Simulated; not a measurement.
# Cd_Si in Si3N4 (P6_3/m), charge −1, part 2 of 2

Aim: the structure, spin and electronic states of Cd_Si in Si3N4 (P6_3/m) with charge −1. The model is a cell of 126 host atoms with 1 Si taken out and 1 Cd put in.

Plane-wave PAW DFT, PBEsol; relaxation and single points of a defect supercell at fixed charge in a uniform background.

So far: Set-up; Geometry, PBEsol.

## Step 2: Geometry, PBEsol (continued)

Level of this step: plane-wave PAW DFT, PBEsol; relaxation of all atoms of a defect supercell at fixed charge in a uniform background; PAW set soft_1.

Step by step:

| step | energy less that of the first step (eV) | largest force component (eV/Å) |
| --- | --- | --- |
| 1 | 0.0000 | 11.9334 |
| 2 | -7.6843 | 4.3171 |
| 3 | -10.3135 | 0.6236 |
| 4 | -10.3706 | 0.5301 |
| 5 | -10.4437 | 0.1706 |
| 6 | -10.4571 | 0.1143 |
| 7 | -10.4597 | 0.0294 |
| 8 | -10.4599 | 0.0088 |

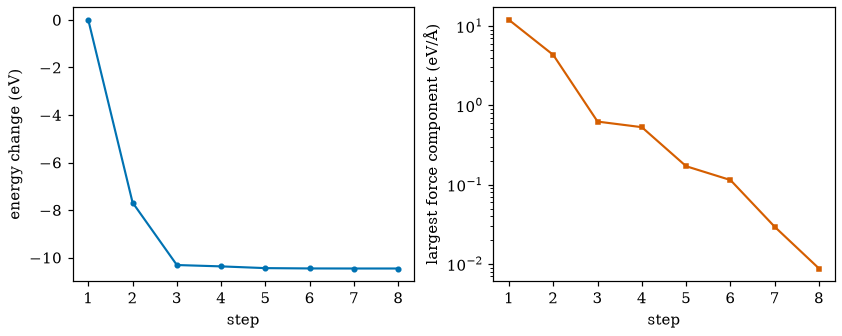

Energy and largest force along the relaxation.

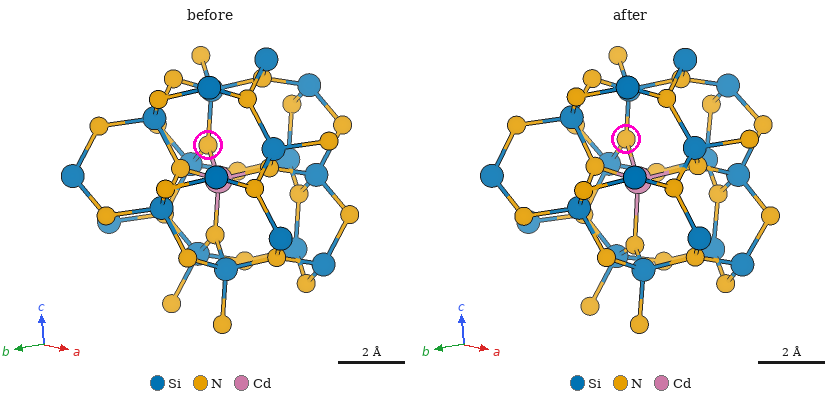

Before and after: the atoms that start within 5 Å of the centre. N113, which moves most, is ringed if it is among them.

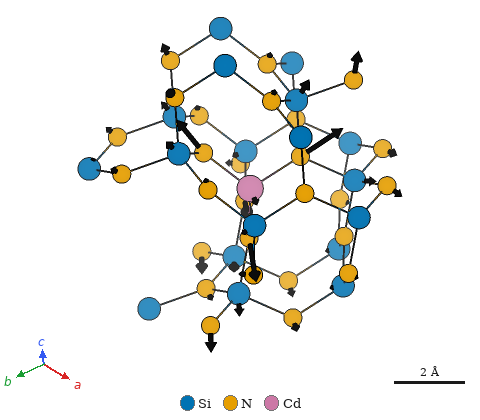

Displacements in the relaxation from the typed sites near the centre, exaggerated, the mean shift taken out; the longest in the cell stands for 0.33 Å.

The atoms that moved most (Å, from the sites as typed, ahead of the random displacement, the mean shift of all atoms taken out):

| atom | dx | dy | dz | length |
| --- | --- | --- | --- | --- |
| N113 | 0.041 | 0.194 | 0.266 | 0.332 |
| N71 | 0.044 | 0.193 | -0.263 | 0.330 |
| N62 | 0.254 | -0.202 | -0.004 | 0.325 |
| N67 | -0.179 | -0.209 | 0.000 | 0.275 |
| N76 | 0.017 | -0.176 | 0.000 | 0.177 |
| N119 | 0.011 | 0.144 | 0.033 | 0.148 |
| N35 | 0.011 | 0.142 | -0.033 | 0.146 |
| Si52 | 0.054 | -0.108 | -0.001 | 0.121 |

The largest force component ends at 0.0088 eV/Å, within the tolerance of 0.02 eV/Å. The energy fell by 10.46 eV, counted from the randomly displaced start.

Neighbours of Cd44 at the end:

| atom | distance (Å) |
| --- | --- |
| N113 | 2.035 |
| N71 | 2.036 |
| N67 | 2.067 |
| N62 | 2.074 |
| Si86 | 2.924 |
| Si2 | 2.926 |
| N83 | 3.052 |
| Si56 | 3.075 |
| Si89 | 3.109 |
| Si47 | 3.110 |

## Step 3: Single point on the relaxed structure

The relaxed structure is kept and the sampling changed to a 2×2×2 shifted mesh. This run also reports how far each state near the gap is spread, and the spin density at the nuclei.

The sampling is now a 2×2×2 shifted mesh.

Contents of qm1_M1.point/input.yaml:

```yaml
crystal:
  checkpoint: "../qm1_M1.relax.run"
  host: checkpoint
total_charge: -1
basis:
  ecutwfc: 420
  xc_grid: 2
hamiltonian:
  xc: pbesol
  pseudopotentials: { kind: paw, paw: { folder: soft_1 }, xc_functional: pbe }
kpoints:
  mp_grid: { grid: [2, 2, 2], shift: [0.5, 0.5, 0.5] }
magnetization:
  spin_polarized: true
  initial_magnetization: 1
  spin_locking: { lock_magnetization: hard }
scf:
  occupations: { method: fermi_dirac, width: 0.01 }
  max_iter: 80
output:
  forces: true
  eigenvalues: true
  charged_corrections:
    epsilon: [4.29, 4.29, 4.37]
    static_epsilon: [8.29, 8.29, 8.25]
    defect_position: [0.352834, 0.473222, 0.583333]
  eigenstates: { localisation: true }
  populations: true
  efg: {}
  band_densities: [{ bands: [v1, v1] }, { bands: [c1, c1] }]
  write_density: true
  write_potential: true
  volumetric_format: npy
checkpoint:
  read: "../qm1_M1.relax.run"
  write: "../qm1_M1.point.run"
  compress: false
  write_wavefunctions: false
  write_every: 100000
```

Command:

```console
dft run input.yaml --threads 8 --pin off --max-ram 15073MiB --backend cpu --events-out ev --progress --plain --runs-dir out
```

Numbers of over 12 decimals in the logs are rounded to 6 here.

The log of the run:

```text
[...]
crystal.checkpoint: the structure is that of <dir>, a `relax` run, at its step 8: its result, under pbesol at a charge of -1 e; 126 atoms read, 0 with a starting moment; crystal.structure_sha256 for this input is
Cd: output.efg is read without spin–orbit coupling, which moves field gradients at and beside such atoms by some per cent and up to a factor of two; PAW files take it under magnetization.noncollinear and magnetization.spin_orbit
[...]
Crystal: 126 atoms, lattice volume = 1318.628 Å³
Basis set: ecut = 420 eV, 25805 PW (Γ), exchange–correlation on 180×180×120 points (8 copies of the dense FFT grid, shifted against one another)
Bands: 423, of which v1, the nominal top of the filled ones, is band 297 counted from 1 (296 counted from 0)
Symmetry: 1 space group operations
[...]
k-points: 4 of 8 (time reversal used)
[...]
Stability of the state it starts from, as read at its close in the collinear treatment: not read negative (Ritz values of 1 − χ₀K, real part plus size of imaginary part, from 0.95 to 1.2, by its mixing steps under no symmetry); [...]
Starting moments: Σ|m| = 1 μB on 126 of 126 sites; this step starts from the density that it was given
[...]
iter 1 solved again at ethr=5.79e-6 eV; its pass at ethr=3.10e-3 eV (dr2=3.43e-2 eV) is discarded
[...]
SCF iter  11: F=-68510.148139 eV  HF=-68510.148139 eV  |F-HF|=6.84e-10  |Δ(HF+E_count)|=   4.19e-9  Δρ=2.31e-7 (↑1.87e-7 ↓2.31e-7)  dr2=2.79e-9  dr2_m=5.95e-11  M=1.000 μB ∫|m|=1.068 μB  ethr=7.80e-12  ⟨swp⟩=7.2  Hψ=16038  notcnv=0
SCF 1 converged in 11 iterations: F = -68510.148139 eV  dr2 = 2.79e-9
[...]
SCF converged after 11 iterations
[...]
Magnetization: 1.0000 μB (297.0000 up, 296.0000 down)
Absolute magnetization: 1.0690 μB (∫|ρ↑−ρ↓|, with the PAW one-centre terms)
[...]
Per-site moments (μB) at R_I (Å): [(-7.236529957961102e-6, 0.710546), (0.000315494, 0.679612), (-3.8614800126098647e-7, 0.709642), [... 123 left out ...]
Free energy (F): -68510.148139 eV
[...]
Internal energy: -68510.142461 eV  (E = F + TS)
E sigma→0 (E₀):  -68510.145300 eV
Entropy (-TS):   -0.005678 eV (-0.045 meV/atom)
Fermi energy:    8.342438 (↑ 10.502327, ↓ 8.342433) eV
[...]
--- Forces (eV/Å), atoms counted from 1 ---
  atom   1  Si     0.01296034    -0.00059522     0.00093097
  atom   2  Si     0.02131574    -0.01385395    -0.00940993
  [... 41 atoms left out ...]
  atom  44  Cd    -0.00865441     0.00297255    -0.00810321
  [... 7 atoms left out ...]
  atom  52  Si     0.01520138     0.07377083     0.00447951
  [... 3 atoms left out ...]
  atom  56  Si    -0.05491434    -0.04317495     0.00190330
  [... 5 atoms left out ...]
  atom  62  N      0.01651960    -0.04363627     0.00794813
  [... 4 atoms left out ...]
  atom  67  N     -0.01742619    -0.03727010     0.00459856
  [... 3 atoms left out ...]
  atom  71  N      0.00139975     0.03977998     0.00881859
  [... 11 atoms left out ...]
  atom  83  N      0.00382944     0.01802827     0.00202583
  [... 2 atoms left out ...]
  atom  86  Si     0.01847895    -0.00074005    -0.00008171
  [... 26 atoms left out ...]
  atom 113  N      0.00679498     0.03621164    -0.00787531
  [... 13 atoms left out ...]
  max |Σ_I F_I| component: 7.36e-6 eV/Å
--- PAW observables at the nuclei: V_zz in 10²¹ V/m², potentials from the cell's mean, atoms counted from 1 ---
  [... 2 lines on atoms farther from the defect left out ...]
  atom   2  Si V_zz =    -2.567423   η = 0.5864   by run symmetry: allowed
            electrostatic potential = -1360.559941 V   contact ρ = 12820.491988 e/Å³   contact ρ_s (e/Å³): all electrons -0.045751, valence -0.044263
  [... 82 lines on atoms farther from the defect left out ...]
  atom  44  Cd V_zz =    -2.141852   η = 0.8805   by run symmetry: allowed
[...]
atom  52  Si V_zz =    -1.896217   η = 0.3735   by run symmetry: allowed
[...]
atom  56  Si V_zz =    -2.193101   η = 0.9008   by run symmetry: allowed
[...]
atom  62  N  V_zz =    -2.542876   η = 0.0711   by run symmetry: allowed
[...]
atom  67  N  V_zz =    -2.531033   η = 0.5864   by run symmetry: allowed
[...]
atom  71  N  V_zz =    -2.985943   η = 0.3415   by run symmetry: allowed
[...]
atom  83  N  V_zz =    -4.993277   η = 0.0325   by run symmetry: allowed
[...]
atom  86  Si V_zz =    -2.550459   η = 0.5899   by run symmetry: allowed
[...]
atom 113  N  V_zz =    -2.988293   η = 0.3421   by run symmetry: allowed
[...]
F Makov-Payne    = n/a  (the rows are of the electrons' constant alone; dft place-levels tells what screens the charge)
[...]
--- Band table (eV; the first three rows and the last of 8) ---
[...]
[... further k-points left out ...]
--- Löwdin populations: 126 sites ---
  site symbol       q [e]    m [muB]
     0     Si      2.6462    -0.0001
     1     Si      2.6863    -0.0021
  [... 41 atoms left out ...]
    43     Cd     18.4487     0.0240
  [... 7 atoms left out ...]
    51     Si      2.6633    -0.0024
  [... 3 atoms left out ...]
    55     Si      2.6683    -0.0053
  [... 5 atoms left out ...]
    61      N      5.9586     0.3077
  [... 4 atoms left out ...]
    66      N      6.0269     0.1189
  [... 3 atoms left out ...]
    70      N      6.0438     0.0728
  [... 11 atoms left out ...]
    82      N      5.9030     0.0002
  [... 2 atoms left out ...]
    85     Si      2.6864    -0.0021
  [... 26 atoms left out ...]
   112      N      6.0436     0.0732
  [... 13 atoms left out ...]
  spilling = 0.013986 (of n_electrons = 593.000000)
--- Band densities, each state counted as filled ---
  window                                       electrons  max residual (eV)  cut levels
  bands: [v1, v1]                    1.000000 + 1.000000             6.2e-8           0
  bands: [c1, c1]                    1.000000 + 1.000000             7.8e-5           0
```

It took 6.6 min on 8 threads of Arm Neoverse V1, shared host; peak memory 11 GiB.

Under PBEsol at a 2×2×2 shifted mesh the largest force component on this structure is 0.07 eV/Å.

From eigenstates.tsv, first k-point; energies on the run's zero. The participation number counts the atoms that a state is spread over, of 126; bands count from 0.

| spin | band | energy (eV) | occupation | participation | largest share on | share |
| --- | --- | --- | --- | --- | --- | --- |
| down | 290 | 7.813 | 1.00 | 45.3 | N113 | 0.06 |
| down | 291 | 7.861 | 1.00 | 37.9 | N64 | 0.09 |
| down | 292 | 7.981 | 1.00 | 43.3 | N66 | 0.06 |
| down | 293 | 8.076 | 1.00 | 14.8 | N71 | 0.17 |
| down | 294 | 8.241 | 1.00 | 11.2 | N62 | 0.20 |
| down | 295 | 8.297 | 0.99 | 12.3 | N67 | 0.21 |
| down | 296 | 8.360 | 0.15 | 8.7 | N62 | 0.30 |
| down | 297 | 12.755 | 0.00 | 93.1 | Si57 | 0.02 |
| down | 298 | 12.843 | 0.00 | 103.5 | Si100 | 0.02 |
| down | 299 | 12.880 | 0.00 | 93.6 | Si13 | 0.03 |
| down | 300 | 13.008 | 0.00 | 85.6 | Si51 | 0.02 |
| up | 291 | 7.832 | 1.00 | 40.2 | N64 | 0.07 |
| up | 292 | 7.938 | 1.00 | 44.9 | N62 | 0.09 |
| up | 293 | 7.988 | 1.00 | 20.5 | N62 | 0.14 |
| up | 294 | 8.049 | 1.00 | 21.4 | N71 | 0.14 |
| up | 295 | 8.161 | 1.00 | 12.5 | N62 | 0.18 |
| up | 296 | 8.194 | 1.00 | 13.4 | N67 | 0.20 |
| up | 297 | 12.751 | 0.00 | 93.1 | Si3 | 0.02 |
| up | 298 | 12.839 | 0.00 | 104.4 | Si100 | 0.02 |
| up | 299 | 12.876 | 0.00 | 93.6 | Si13 | 0.03 |
| up | 300 | 13.007 | 0.00 | 86.2 | Si51 | 0.02 |
| up | 301 | 13.040 | 0.00 | 78.0 | Si56 | 0.03 |

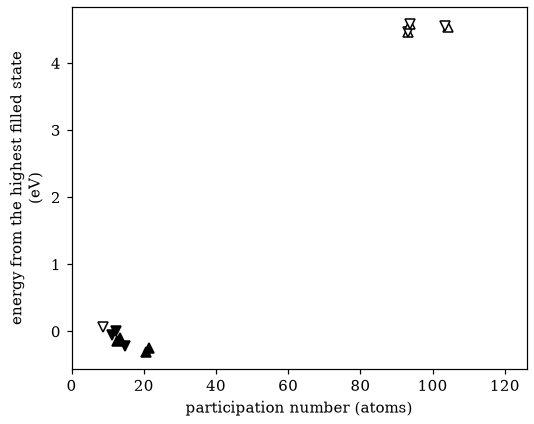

States next to the filling edge at the first k-point: energy against spread. Filled marks are occupied, open marks empty; triangles up and down are the spins.

Valence electrons by atom (Löwdin), nearest atoms first, with the excess over far atoms of the same element, which can also hold differences between inequivalent host sites (the log counts sites from 0):

| atom | distance from the centre (Å) | electrons | excess |
| --- | --- | --- | --- |
| Cd44 | 0.06 | 18.449 | - |
| N67 | 2.01 | 6.027 | 0.118 |
| N62 | 2.06 | 5.959 | 0.050 |
| N113 | 2.06 | 6.044 | 0.135 |
| N71 | 2.07 | 6.044 | 0.135 |
| Si86 | 2.92 | 2.686 | 0.040 |
| Si2 | 2.93 | 2.686 | 0.039 |
| Si56 | 3.10 | 2.668 | 0.022 |

The largest moments in the atoms' spheres: N62 0.19, N67 0.07, N20 0.04, N104 0.04, N113 0.04, N71 0.04 μB.

Contact couplings A = (2/3) μ0 ge μB gN μN ρs / (2S h), for each element's most abundant magnetic isotope:

| atom | isotope | distance from the centre (Å) | contact spin density (e/Å³) | A (MHz) |
| --- | --- | --- | --- | --- |
| Cd44 | 111Cd | 0.06 | -0.696 | 98.2 |
| Si56 | 29Si | 3.10 | -0.0910 | 12.0 |
| Si52 | 29Si | 3.12 | -0.0868 | 11.4 |
| N62 | 14N | 2.06 | 0.137 | 6.5 |
| Si2 | 29Si | 2.93 | -0.0458 | 6.0 |
| Si86 | 29Si | 2.92 | -0.0456 | 6.0 |
| Si91 | 29Si | 3.13 | -0.0354 | 4.7 |
| Si49 | 29Si | 3.13 | -0.0351 | 4.6 |
| Si47 | 29Si | 3.16 | -0.0253 | 3.3 |
| Si89 | 29Si | 3.16 | -0.0253 | 3.3 |

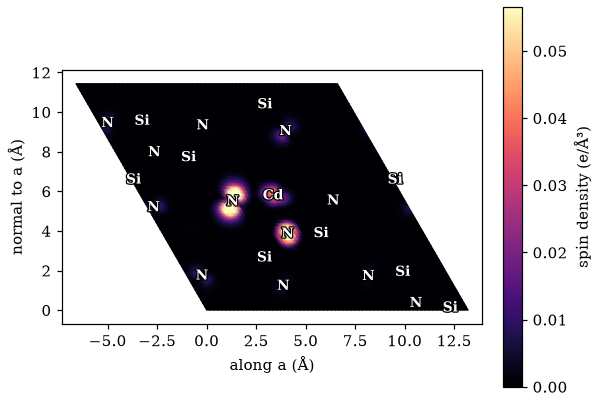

Spin density in the ab plane at fractional z = 0.583, through the centre, with atoms of Si and Cd and N within 0.45 Å of it.

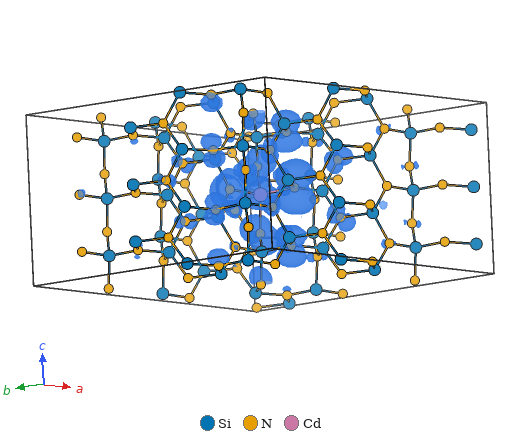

Surface of spin density = 0.0051 e/Å³, which holds about 70 % of the integral of its size.

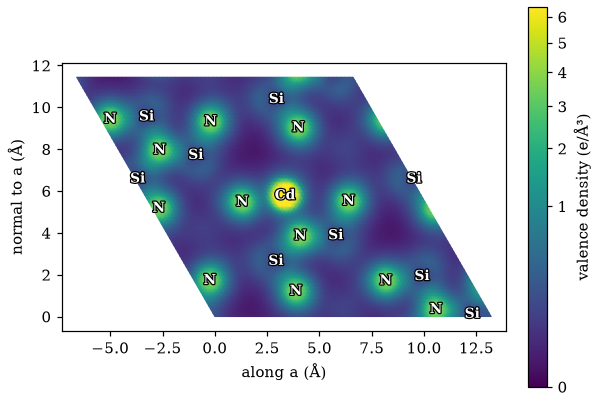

Valence density in the ab plane at fractional z = 0.583, through the centre, with atoms of Si and Cd and N within 0.45 Å of it. It is the smooth field of the valence electrons, not physical close to the nuclei. The colour scale is stretched toward low values.

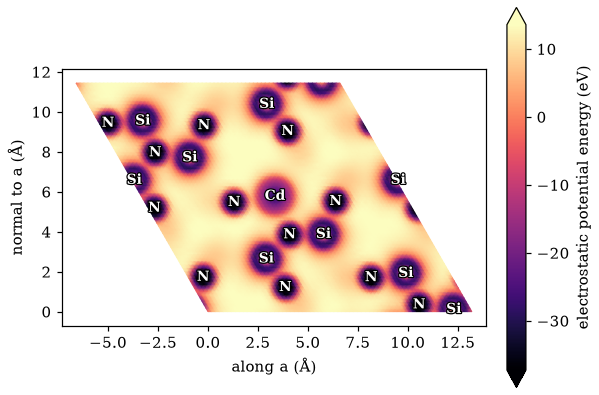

Electrostatic potential energy in the ab plane at fractional z = 0.583, through the centre, with atoms of Si and Cd and N within 0.45 Å of it. With pseudopotentials it is smooth inside the atoms' cores, unlike the true potential.

From the caveats of place-levels on the PBEsol run of this state at a 2×2×2 shifted mesh, each cut to its opening words:

- charge −1 (1 μB): it parts from the run at its places by a charge that spreads by about 2 Å along one vector (1.5 Å or more is wide), by the spins about the atoms, where the [...]
- charge −1 (1 μB): its displacements don't fall off away from the defect: farther atoms stand 0.03 Å off the host's places

## Step 4: What came out

| Quantity | Value |
| --- | --- |
| charge | −1 |
| total moment | 1.00 μB, locked in the input |
| energy gained in the first finished relaxation of this state as set up | 10.46 eV, from the randomly displaced start |
| largest displacement from the ideal sites | 0.33 Å |
| neighbours of Cd44 | N 2.03, N 2.04, N 2.07, N 2.07, Si 2.92, Si 2.93 Å |
| correction by place-levels, image charge and alignment (PBEsol) | 0.08 eV |
| move of Cd44 off its site | 0.06 Å |
| states at the filling edge | filled in part |
| largest moment in an atom's sphere | 0.19 μB on N62 |

**Reading.** At charge −1 the cell relaxes by 10.46 eV from its start (a figure that depends in part on that start) in its first finished relaxation; after the last one (PBEsol) atoms stand up to 0.33 Å from the ideal sites. place-levels (PBEsol) holds charge −1 at 1 μB, and puts (0/−1) at 0.22 eV and (−1/−2) at 0.75 eV above the valence top, with a gap of 4.19 eV. The energy fell by 10.460 eV from the randomly displaced start; against the sites as typed, N113 ends farthest off, by 0.33 Å, once the mean shift is taken out. Against a neutral run at the same places, place-levels reads the difference in charge as wide (1.95 Å where it is widest against the cell, wide from 1.51 Å); the carrier so read can be that of either run. Under PBEsol at a 2×2×2 shifted mesh, some levels at the filling edge are filled in part, under a smearing of 0.01 eV. Limits: the images are only 8.7 Å apart; PBEsol makes the gap too small and tends to spread out bound carriers; spin–orbit coupling, which can matter with heavy atoms, is left out.

[Logs are printed without paths, hosts, clocks, repeated set-up lines and the standing remarks that a program may print on its own settings, such as how far it seeks lower states.]

[Hosts, paths, dates, database ids (printed as entryN), source tags and the programs' standing remarks are cut or masked in the printed files.]

[A defect's name tells the site on which it was built; relaxed atoms can leave that site.]

[For some hosts the program warned that the k-mesh of the response run may be too coarse for force constants and the static dielectric constant; such warnings are not shown here.]
